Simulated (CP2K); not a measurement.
# HfO₂: what the fields show

```xyz
12
Lattice="0.0000 0.0000 4.8909 5.0803 0.0000 0.0000 0.0000 5.1649 0.0000" Properties=species:S:1:pos:R:3 pbc="T T T"
Hf    1.1109    4.0465    1.2851
Hf    3.7365    3.7622    3.5489
Hf    3.9958    1.1334    1.3700
Hf    1.4078    1.4478    3.6068
O     0.9582    0.8831    0.5166
O     3.4899    1.7340    4.3304
O     4.1577    4.3149    0.5603
O     1.5248    3.4007    4.3270
O     0.0248    2.5556    2.4141
O     2.5595    5.1270    2.5194
O     5.0652    5.1298    2.8133
O     2.5104    2.6091    2.1039
```

Space group P1; a structure from a database of computed crystals, not necessarily the ambient phase; changed on purpose from its base cell (atoms moved at random by about 0.05 A); not relaxed (largest force 1.8 eV/Å); computed pressure about 4 GPa in this cell.

Method: Kohn-Sham DFT of a periodic cell, PBE, GTH-PBE with UZH-TZVP basis (CP2K).

Core electrons are replaced by pseudopotentials, and the valence fields are smoothed inside the atomic spheres.

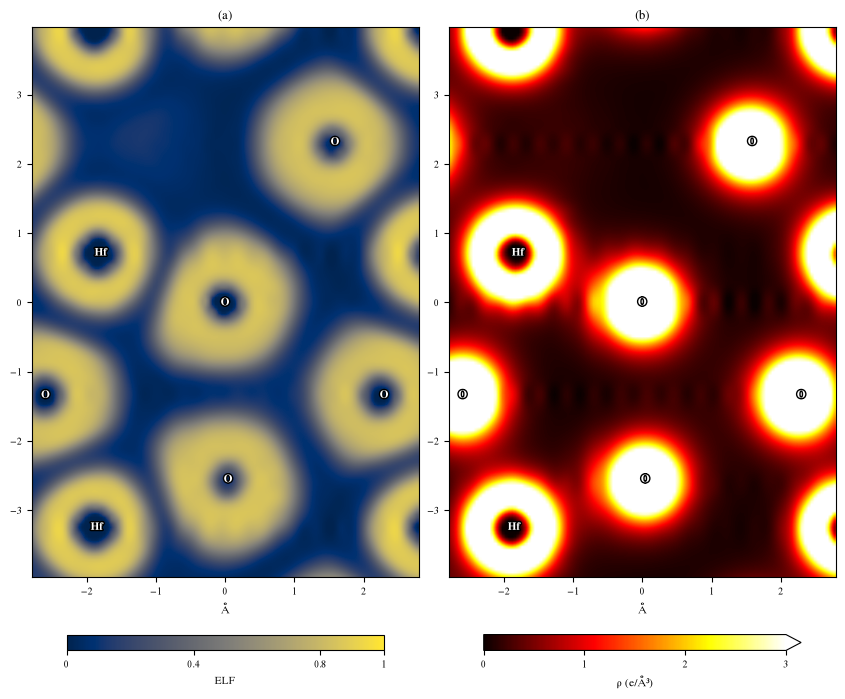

Figure 1. (a) electron localisation function; (b) valence pseudo-density on the (011̄) plane of the conventional cell.

**Describe what can be read from this map.**

The plane passes through Hf and O nuclei. Hf–O (1.94 Å): the density is about 0.89 e/Å³ at the midpoint; the ELF peaks at about 0.85 in the valence shell of O, 0.6 Å from its nucleus, and is about 0.25 at the midpoint (no shared electron pair shows on this line). Hf–O (2.03 Å): ρ is about 0.72 e/Å³ halfway; the ELF peaks at about 0.85 in the valence shell of O, 0.6 Å from its nucleus, and is about 0.25 at the midpoint (no shared electron pair shows on this line). Hf–O (2.04 Å): the density is about 0.7 e/Å³ at the midpoint; the ELF peaks at about 0.85 in the valence shell of O, 0.6 Å from its nucleus, and drops to about 0.20 between the two atoms; no localised pair shows between them. Hf–O (2.20 Å): ρ is about 0.49 e/Å³ halfway; the ELF is about 0.15 at the midpoint (no localised pair shows between them). The density dies away to nearly zero in the voids. The features right at Hf lie inside the core regions, where the map follows smoothed inner orbitals and isn't to be read closely.

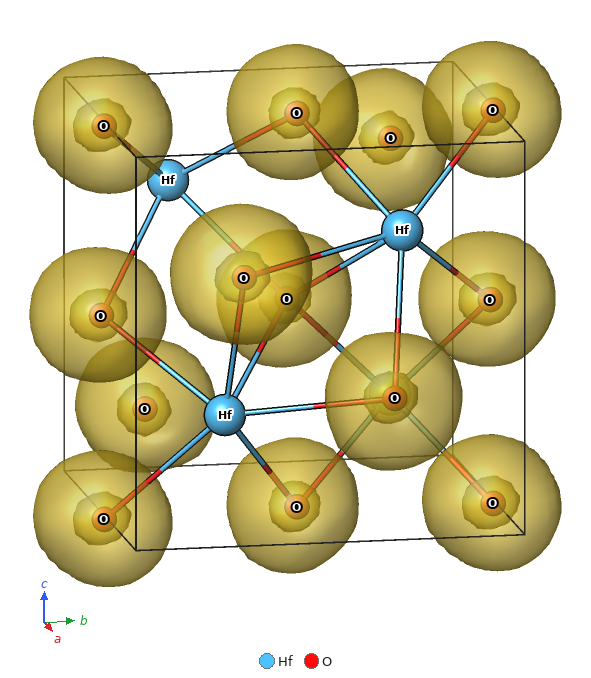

Figure 2. Isosurface of the ELF at 0.65 (yellow), seen slightly off an axis. Core shells and regions of very low density are left out. Sticks mark near contacts.

**Where are the electrons localised?**

The surface consists of eight regions wrapped around O (the valence shell of each), counted in one cell of 12 atoms. Any copies at cell faces, edges or corners count once. Along the contacts the grid gives the following. Hf–Hf (3.15 Å): the ELF is about 0.05 at the midpoint; no shared electron pair shows on this line.

**Metal or insulator at this level of theory?**

It is gapped, with a Kohn–Sham gap of 3.8 eV on the k-point mesh (the band edges may lie off the mesh, which would make the gap smaller).

The PBE single point behind this (12 atoms in its input) took 5.6 min (wall time) on one thread of Intel Xeon Platinum 8375C (Ice Lake). The command was `OMP_NUM_THREADS=1 cp2k.psmp -i hfo2_scf.inp -o hfo2_scf.out`. The host was shared with other jobs, which can slow a run.
